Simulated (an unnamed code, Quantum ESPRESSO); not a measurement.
# Bands by layer and vacuum level of monolayer H-MoSe2, part 5 of 7

Aim: the bands that angle-resolved photoemission would see on monolayer H-MoSe2, and the vacuum level.

From the literature, measured:
- Band energy, valence band maximum at K above valence band at Gamma: 0.4 eV (constant-current scanning tunnelling spectroscopy; MBE-grown monolayer on graphite; 77 K; K-point edge taken as mid-point of the transition from TMD to graphite states; MoSe2 spectrum not shown in the passage). “Visualizing band offsets and edge states in bilayer–monolayer transition metal dichalcogenides lateral heterojunction”, 2016, pmc:4735610.
- Band energy, STS feature V2 (band 1 near Gamma), depth below VBM at K: 0.44 eV (STS dI/dV peak; MBE ~0.8 ML film on epitaxial bilayer graphene; 5 K; STS density-of-states peak, assigned to band 1 near Gamma by comparison with ARPES (0.39 eV)). “Observation of giant bandgap renormalization and excitonic effects in a monolayer transition metal dichalcogenide semiconductor”, 2014, arxiv:1404.2331.
- Work function, first field emission resonance, centre of triangular domain (approximates local work function): 4.88 eV (field emission resonances in dz/dV STS; MBE-grown single layer on graphite, pristine triangular domain; 77 K; First field emission resonance, only related to the local work function; tip field shifts it; nanometre-sized domain on HOPG). “Selective self-assembly of 2,3-diaminophenazine molecules on MoSe2 mirror twin boundaries”, 2019, pmc:6599086.

The unnamed code and Quantum ESPRESSO 7.5; DFT, LDA, plane-wave PAW, default files, scalar-relativistic (the session's first sound run).

So far. Step 4 (Bands by layer): The largest force component on a free atom is 0.129 eV/Å. The relaxation held a dispersion term that this run leaves out, so the two needn't agree; the term doesn't enter the levels.

## 7. Projected DOS and spectra

Level of this step: DFT, LDA, plane waves, ultrasoft GBRV pseudopotentials, scalar-relativistic (Quantum ESPRESSO).

projwfc.x splits the states by atom and shell, which the spectra need, since each shell has its own cross section.

projwfc.in

```
&projwfc
  prefix = 'pes'
  outdir = './tmp'
  filpdos = 'pes'
  ngauss = 0
  degauss = 0.00882
  DeltaE = 0.05
  Emin = -28.92
  Emax = 13.08
/
```

Command:

```sh
$ OMP_NUM_THREADS=1 mpirun -n 4 projwfc.x -in projwfc.in > projwfc.out
```

The program printed:

```text
[banner, memory and clock lines left out]
Program PROJWFC v.7.5 starts

          URL

     ./tmp/pes.save/

     IMPORTANT: XC functional enforced from input :
     Exchange-correlation= PZ
                           (   1   1   0   0   0   0   0)
     Any further DFT definition will be discarded
     Please, verify this is what you really want

     negative rho (up, down):  2.531E-03 0.000E+00

     Gaussian broadening (read from input): ngauss,degauss=   0    0.008820

     Calling projwave ....
     one sub-group per band group will be used

     linear algebra parallelized on   4 procs

  Problem Sizes
  natomwfc =           21
  nx       =           11
  nbnd     =           21
  nkstot   =           19
  npwx     =         1188
  nkb      =           54

     Atomic states used for projection
     (read from pseudopotential files):

     state #   1: atom   1 (Se ), wfc  1 (l=0 m= 1)
     state #   2: atom   1 (Se ), wfc  2 (l=1 m= 1)
     state #   3: atom   1 (Se ), wfc  2 (l=1 m= 2)
     state #   4: atom   1 (Se ), wfc  2 (l=1 m= 3)
     state #   5: atom   2 (Mo ), wfc  1 (l=0 m= 1)
     state #   6: atom   2 (Mo ), wfc  2 (l=1 m= 1)
     state #   7: atom   2 (Mo ), wfc  2 (l=1 m= 2)
     state #   8: atom   2 (Mo ), wfc  2 (l=1 m= 3)
     state #   9: atom   2 (Mo ), wfc  3 (l=2 m= 1)
     state #  10: atom   2 (Mo ), wfc  3 (l=2 m= 2)
     state #  11: atom   2 (Mo ), wfc  3 (l=2 m= 3)
     state #  12: atom   2 (Mo ), wfc  3 (l=2 m= 4)
     state #  13: atom   2 (Mo ), wfc  3 (l=2 m= 5)
     state #  14: atom   2 (Mo ), wfc  4 (l=0 m= 1)
     state #  15: atom   2 (Mo ), wfc  5 (l=1 m= 1)
     state #  16: atom   2 (Mo ), wfc  5 (l=1 m= 2)
     state #  17: atom   2 (Mo ), wfc  5 (l=1 m= 3)
     state #  18: atom   3 (Se ), wfc  1 (l=0 m= 1)
     state #  19: atom   3 (Se ), wfc  2 (l=1 m= 1)
     state #  20: atom   3 (Se ), wfc  2 (l=1 m= 2)
     state #  21: atom   3 (Se ), wfc  2 (l=1 m= 3)

 k =   0.0000000000  0.0000000000  0.0000000000
==== e(   1) =   -60.35072 eV ====
     psi = 0.962*[#   5]+0.012*[#  14]+0.011*[#   2]+0.011*[#  19]+0.001*[#   1]
          +0.001*[#  18]+0.001*[#   9]
    |psi|^2 = 1.000
==== e(   2) =   -34.63485 eV ====
     psi = 0.974*[#   6]+0.009*[#  15]+0.005*[#   2]+0.005*[#  19]+0.004*[#   1]
          +0.004*[#  18]
    |psi|^2 = 1.000
==== e(   3) =   -34.34733 eV ====
     psi = 0.488*[#   7]+0.488*[#   8]+0.011*[#  16]+0.011*[#  17]
    |psi|^2 = 1.000
==== e(   4) =   -34.34733 eV ====
     psi = 0.488*[#   7]+0.488*[#   8]+0.011*[#  16]+0.011*[#  17]
    |psi|^2 = 1.000
==== e(   5) =   -14.39339 eV ====
     psi = 0.379*[#  14]+0.298*[#   1]+0.298*[#  18]+0.014*[#   5]+0.005*[#   9]
          +0.003*[#   2]+0.003*[#  19]
    |psi|^2 = 1.000
==== e(   6) =   -13.31432 eV ====
     psi = 0.432*[#  15]+0.275*[#   1]+0.275*[#  18]+0.017*[#   6]
    |psi|^2 = 0.999
==== e(   7) =    -5.51136 eV ====
     psi = 0.285*[#   2]+0.285*[#  19]+0.260*[#   9]+0.066*[#  14]+0.035*[#   1]
          +0.035*[#  18]+0.022*[#   5]
    |psi|^2 = 0.987
==== e(   8) =    -1.90299 eV ====
     psi = 0.366*[#  12]+0.366*[#  13]+0.064*[#   3]+0.064*[#   4]+0.064*[#  20]
          +0.064*[#  21]
    |psi|^2 = 0.992
==== e(   9) =    -1.90299 eV ====
     psi = 0.366*[#  12]+0.366*[#  13]+0.064*[#   3]+0.064*[#   4]+0.064*[#  20]
          +0.064*[#  21]
    |psi|^2 = 0.992
==== e(  10) =    -1.87558 eV ====
     psi = 0.490*[#   2]+0.490*[#  19]+0.009*[#   6]+0.006*[#  15]
    |psi|^2 = 0.995
==== e(  11) =    -0.81972 eV ====
     psi = 0.334*[#  10]+0.334*[#  11]+0.081*[#   3]+0.081*[#   4]+0.081*[#  20]
          +0.081*[#  21]
    |psi|^2 = 0.990
==== e(  12) =    -0.81972 eV ====
     psi = 0.334*[#  10]+0.334*[#  11]+0.081*[#   3]+0.081*[#   4]+0.081*[#  20]
          +0.081*[#  21]
    |psi|^2 = 0.990
==== e(  13) =    -0.27115 eV ====
     psi = 0.670*[#   9]+0.148*[#   2]+0.148*[#  19]+0.005*[#   1]+0.005*[#  18]
          +0.002*[#  14]+0.002*[#   5]
    |psi|^2 = 0.978
==== e(  14) =     3.41007 eV ====
     psi = 0.165*[#   3]+0.165*[#   4]+0.165*[#  20]+0.165*[#  21]+0.156*[#  10]
          +0.156*[#  11]
    |psi|^2 = 0.974
==== e(  15) =     3.41007 eV ====
     psi = 0.165*[#   3]+0.165*[#   4]+0.165*[#  20]+0.165*[#  21]+0.156*[#  10]
          +0.156*[#  11]
    |psi|^2 = 0.974
==== e(  16) =     3.67576 eV ====
     psi = 0.180*[#   3]+0.180*[#   4]+0.180*[#  20]+0.180*[#  21]+0.127*[#  12]
          +0.127*[#  13]+0.009*[#  16]+0.009*[#  17]
    |psi|^2 = 0.993
[...]
psi = 0.180*[#   3]+0.180*[#   4]+0.180*[#  20]+0.180*[#  21]+0.127*[#  12]
          +0.127*[#  13]+0.009*[#  16]+0.009*[#  17]
[...]
psi = 0.075*[#  14]+0.025*[#   1]+0.025*[#  18]+0.019*[#   9]+0.008*[#   2]
          +0.008*[#  19]
[...]
psi = 0.068*[#  15]+0.025*[#   1]+0.025*[#  18]
[...]
psi = 0.166*[#  14]+0.051*[#   1]+0.051*[#  18]+0.020*[#   9]+0.016*[#   2]
          +0.016*[#  19]
[...]
psi = 0.233*[#  14]+0.063*[#   1]+0.063*[#  18]+0.018*[#   2]+0.018*[#  19]

[...]
k =   0.0000000000  0.0962250449  0.0000000000
[...]
+0.005*[#  14]
[...]
+0.004*[#  18]
[...]
psi = 0.488*[#   7]+0.488*[#   8]+0.011*[#  16]+0.011*[#  17]
[...]
+0.016*[#   5]+0.005*[#   9]+0.003*[#   2]+0.003*[#  19]+0.002*[#   3]
          +0.002*[#   4]+0.002*[#  20]+0.002*[#  21]
[...]
+0.003*[#  11]
[...]
+0.033*[#  18]+0.020*[#   5]+0.002*[#  12]+0.002*[#  13]+0.002*[#  16]
          +0.002*[#  17]+0.001*[#   3]+0.001*[#   4]+0.001*[#  20]+0.001*[#  21]

[...]
+0.070*[#  21]+0.016*[#  14]+0.007*[#   1]+0.007*[#  18]+0.002*[#  16]
          +0.002*[#  17]
[...]
+0.016*[#   4]+0.016*[#  20]+0.016*[#  21]+0.011*[#  15]+0.005*[#   6]

[...]
+0.068*[#  21]+0.004*[#  16]+0.004*[#  17]
[...]
+0.086*[#  21]
[...]
+0.083*[#   4]+0.083*[#  20]+0.083*[#  21]+0.004*[#   6]+0.002*[#  15]

[...]
+0.005*[#  12]+0.005*[#  13]+0.005*[#  16]+0.005*[#  17]+0.002*[#   3]
          +0.002*[#   4]+0.002*[#  20]+0.002*[#  21]+0.001*[#   5]
[...]
+0.132*[#  21]+0.024*[#   1]+0.024*[#  18]+0.016*[#  15]+0.003*[#   2]
          +0.003*[#  19]
[...]
+0.143*[#  13]+0.024*[#  14]+0.017*[#   1]+0.017*[#  18]+0.010*[#   2]
[...]
+0.002*[#   3]+0.002*[#   4]+0.002*[#  20]+0.002*[#  21]
[...]
+0.001*[#   1]+0.001*[#  18]
[...]
+0.001*[#   4]+0.001*[#  20]+0.001*[#  21]
[...]
+0.002*[#   2]+0.002*[#  19]
[...]
+0.003*[#   7]+0.003*[#   8]
[...]
+0.002*[#   7]+0.002*[#   8]
[...]
+0.005*[#  10]+0.005*[#  11]
[...]
+0.107*[#  21]+0.022*[#  16]+0.022*[#  17]
[...]
+0.012*[#  17]+0.010*[#   1]+0.010*[#  18]+0.007*[#  14]
[...]
+0.011*[#  18]+0.004*[#  14]+0.004*[#  16]+0.004*[#  17]
[...]
+0.128*[#  21]+0.007*[#  16]+0.007*[#  17]
[...]
+0.004*[#  20]+0.004*[#  21]+0.002*[#   5]
[...]
psi = 0.044*[#  15]+0.006*[#   1]+0.006*[#  18]
[...]
k =   0.0000000000  0.3849001795  0.0000000000
[...]
+0.003*[#  16]+0.003*[#  17]+0.002*[#   1]+0.002*[#  18]
[...]
+0.002*[#   1]+0.002*[#  18]+0.001*[#   2]+0.001*[#  19]
[...]
+0.001*[#   4]+0.001*[#  20]+0.001*[#  21]
[...]
+0.002*[#   2]+0.002*[#  19]
[...]
+0.149*[#  21]+0.031*[#  16]+0.031*[#  17]
[...]
+0.005*[#   1]+0.005*[#  16]+0.005*[#  17]+0.005*[#  18]
[...]
+0.084*[#  21]+0.004*[#  16]+0.004*[#  17]
[...]
+0.005*[#  20]+0.005*[#  21]+0.003*[#  12]+0.003*[#  13]
[...]
k =   0.0000000000  0.4811252243  0.0000000000
[...]
+0.006*[#  17]+0.002*[#   1]+0.002*[#  18]+0.001*[#  14]
[...]
+0.002*[#  15]+0.001*[#   1]+0.001*[#  18]
[...]
+0.002*[#   4]+0.002*[#  20]+0.002*[#  21]
[...]
k =   0.0000000000 -0.5773502692  0.0000000000
[...]
k =   0.0833333333  0.1443375673  0.0000000000
[...]
psi = 0.488*[#   7]+0.488*[#   8]+0.010*[#  16]+0.010*[#  17]
[...]
k =   0.0833333333  0.2405626122  0.0000000000
[...]
k =   0.0833333333  0.3367876570  0.0000000000
[...]
k =   0.0833333333  0.4330127019  0.0000000000
[...]
k =   0.0833333333  0.5292377468  0.0000000000
[...]
k =   0.1666666667  0.2886751346  0.0000000000
[...]
k =   0.1666666667  0.3849001795  0.0000000000
[...]
k =   0.1666666667  0.4811252243  0.0000000000
[...]
k =   0.1666666667  0.5773502692  0.0000000000
[...]
+0.004*[#  21]+0.002*[#  16]+0.002*[#  17]
[...]
+0.004*[#  17]+0.002*[#   1]+0.002*[#  18]
[...]
+0.009*[#   2]+0.009*[#  19]+0.003*[#   1]+0.003*[#  18]
[...]
+0.013*[#  21]+0.011*[#  12]+0.011*[#  13]+0.004*[#   5]
[...]
k =   0.2500000000  0.4330127019  0.0000000000
[...]
+0.003*[#  17]+0.002*[#   1]+0.002*[#  18]+0.002*[#  14]
[...]
+0.004*[#  17]+0.002*[#  14]+0.002*[#   1]+0.002*[#  18]
[...]
+0.005*[#  16]+0.005*[#  17]+0.002*[#   1]+0.002*[#  18]
[...]
+0.011*[#  12]+0.011*[#  13]+0.009*[#   9]+0.004*[#   5]
[...]
k =   0.2500000000  0.5292377468  0.0000000000
[...]
+0.004*[#  21]+0.002*[#  16]+0.002*[#  17]
[...]
+0.001*[#   2]+0.001*[#  19]
[...]
+0.001*[#   1]+0.001*[#  18]
[...]
+0.003*[#   1]+0.003*[#  18]
[...]
+0.016*[#  15]+0.002*[#   6]
[...]
+0.006*[#   2]+0.006*[#  19]
[...]
+0.002*[#  16]+0.002*[#  17]
[...]
+0.003*[#   3]+0.003*[#   4]+0.003*[#  20]+0.003*[#  21]
[...]
+0.007*[#   2]+0.007*[#  19]+0.002*[#   9]+0.001*[#   1]+0.001*[#  18]

[...]
+0.016*[#  20]+0.016*[#  21]+0.016*[#  12]+0.016*[#  13]+0.009*[#   5]
          +0.006*[#   2]+0.006*[#  19]+0.003*[#   1]+0.003*[#  18]+0.001*[#   9]

[...]
psi = 0.008*[#  10]+0.008*[#  11]+0.003*[#   2]+0.003*[#  19]
[...]
+0.013*[#   2]+0.013*[#  19]+0.007*[#  12]+0.007*[#  13]+0.004*[#   3]
          +0.004*[#   4]+0.004*[#  20]+0.004*[#  21]+0.002*[#   9]
[...]
k =   0.3333333333  0.5773502692  0.0000000000
[...]
+0.004*[#  18]+0.002*[#  12]+0.002*[#  13]
[...]
+0.003*[#  21]+0.002*[#  12]+0.002*[#  13]
[...]
+0.004*[#  21]
[...]
+0.001*[#  19]
[...]
+0.030*[#  13]+0.005*[#   7]+0.005*[#   8]+0.004*[#   2]+0.004*[#  19]

[...]
+0.144*[#  21]
[...]
+0.123*[#  14]+0.005*[#   5]
[...]
+0.093*[#  17]+0.055*[#  12]+0.055*[#  13]+0.006*[#   7]+0.006*[#   8]

[...]
+0.050*[#  18]+0.018*[#  16]+0.018*[#  17]+0.005*[#   7]+0.005*[#   8]

[...]
+0.009*[#   6]
[...]
+0.040*[#  18]
[...]
+0.049*[#  21]+0.015*[#  16]+0.015*[#  17]
[...]
==== e(  14) =     1.98371 eV ====
     psi = 0.800*[#   9]+0.057*[#  14]+0.032*[#   3]+0.032*[#   4]+0.032*[#  20]
          +0.032*[#  21]
    |psi|^2 = 0.986
==== e(  15) =     2.76746 eV ====
     psi = 0.261*[#  10]+0.261*[#  11]+0.100*[#   3]+0.100*[#   4]+0.100*[#  20]
          +0.100*[#  21]
    |psi|^2 = 0.923
==== e(  16) =     3.61882 eV ====
     psi = 0.318*[#  12]+0.318*[#  13]+0.161*[#   2]+0.161*[#  19]+0.007*[#   1]
          +0.007*[#  18]+0.006*[#  16]+0.006*[#  17]
    |psi|^2 = 0.983
==== e(  17) =     5.09043 eV ====
     psi = 0.264*[#  10]+0.264*[#  11]+0.192*[#   2]+0.192*[#  19]+0.039*[#   1]
          +0.039*[#  18]
    |psi|^2 = 0.991
==== e(  18) =     7.06399 eV ====
     psi = 0.194*[#  16]+0.194*[#  17]+0.042*[#  12]+0.042*[#  13]+0.015*[#   3]
          +0.015*[#   4]+0.015*[#  20]+0.015*[#  21]
    |psi|^2 = 0.531
==== e(  19) =     7.08041 eV ====
     psi = 0.416*[#  14]+0.027*[#   3]+0.027*[#   4]+0.027*[#  20]+0.027*[#  21]
          +0.017*[#   5]+0.006*[#   9]
    |psi|^2 = 0.546
==== e(  20) =     9.20064 eV ====
     psi = 0.018*[#  15]+0.001*[#   3]+0.001*[#   4]+0.001*[#  20]+0.001*[#  21]

    |psi|^2 = 0.023
==== e(  21) =    10.31701 eV ====
     psi = 0.228*[#  16]+0.228*[#  17]+0.027*[#   1]+0.027*[#  18]+0.016*[#   2]
          +0.016*[#  19]+0.013*[#  12]+0.013*[#  13]+0.001*[#   7]+0.001*[#   8]

    |psi|^2 = 0.568

Lowdin Charges:

     Atom #   1: total charge =   5.5779, s =  1.5815,
     Atom #   1: total charge =   5.5779, p =  3.9964, pz=  1.4677, px=  1.2644, py=  1.2644,
     Atom #   1: total charge =   5.5779, d =  0.0000, dz2=  0.0000, dxz=  0.0000, dyz=  0.0000, dx2-y2=  0.0000, dxy=  0.0000,
     Atom #   2: total charge =  14.7310, s =  2.3565,
     Atom #   2: total charge =  14.7310, p =  7.2394, pz=  2.4332, px=  2.4031, py=  2.4031,
     Atom #   2: total charge =  14.7310, d =  5.1351, dz2=  1.0958, dxz=  0.9795, dyz=  0.9795, dx2-y2=  1.0401, dxy=  1.0401,
     Atom #   3: total charge =   5.5779, s =  1.5815,
     Atom #   3: total charge =   5.5779, p =  3.9964, pz=  1.4677, px=  1.2644, py=  1.2644,
     Atom #   3: total charge =   5.5779, d =  0.0000, dz2=  0.0000, dxz=  0.0000, dyz=  0.0000, dx2-y2=  0.0000, dxy=  0.0000,
     Spilling Parameter:   0.0044
```

This step gave:

```
gap from the DOS mesh                          : 1.598 eV
share of occupied states in no projected shell : 0.006 of the occupied states in the window
```

The DOS has structure finer than the step of the table below, so its rows give means over 2 eV, whole bins alone (the curve runs from -16.4 to 6.23 eV). Peaks (eV: height): total -12.5: 4.45, -5.0: 3.88, -3.9: 5.11, 2.5: 5.33; Se 4p -5.0: 2.4, -3.9: 2.86, -3.3: 2.42, -1.4: 2.32; Mo 4d -3.9: 1.35, -0.6: 1.83, 2.5: 3.27, 4.2: 1.69; Se 4s -12.5: 3.43; Mo 5p -13.4: 0.564, -13.0: 0.535, -12.6: 0.588, -3.9: 0.256.

Table of DOS by E, zero at the valence-band maximum; means over each step; values in states/eV/cell:

```
E (eV)  total   Se 4p   Mo 4d   Se 4s   Mo 5p    Mo 5s
   -14  0.737  0.0138  0.0194   0.441   0.183   0.0797
   -12   1.26  0.0161   0.121   0.943   0.164   0.0185
   -10      0       0       0       0       0        0
    -8      0       0       0       0       0        0
    -6   1.07   0.673   0.265  0.0216  0.0483   0.0575
    -4   2.23    1.31   0.636   0.102   0.109   0.0516
    -2   2.48    1.42   0.888  0.0566  0.0911   0.0119
     0   1.22   0.513   0.634  0.0104  0.0376  0.00738
     2   2.44   0.768    1.50  0.0524  0.0262   0.0195
     4   1.62   0.723   0.705  0.0523  0.0131  0.00313
```

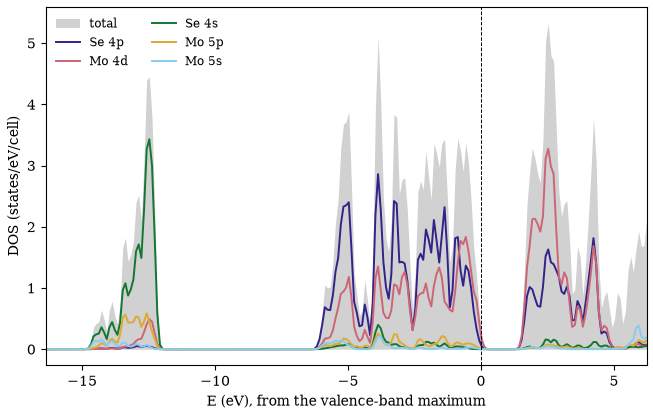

DOS, plotted against E.

[end of part 5 of 7]

[Logs are printed without paths, hosts, clocks, repeated set-up lines and the standing remarks that a program may print on its own settings, such as how far it seeks lower states.]

[Hosts, paths, dates, database ids (printed as entryN), source tags and the programs' standing remarks are cut or masked in the printed files.]

[Maps of the electrostatic potential energy from the unnamed code leave out the sawtooth potential of an applied field or a dipole correction, so their vacuum need not be flat; work functions include it.]
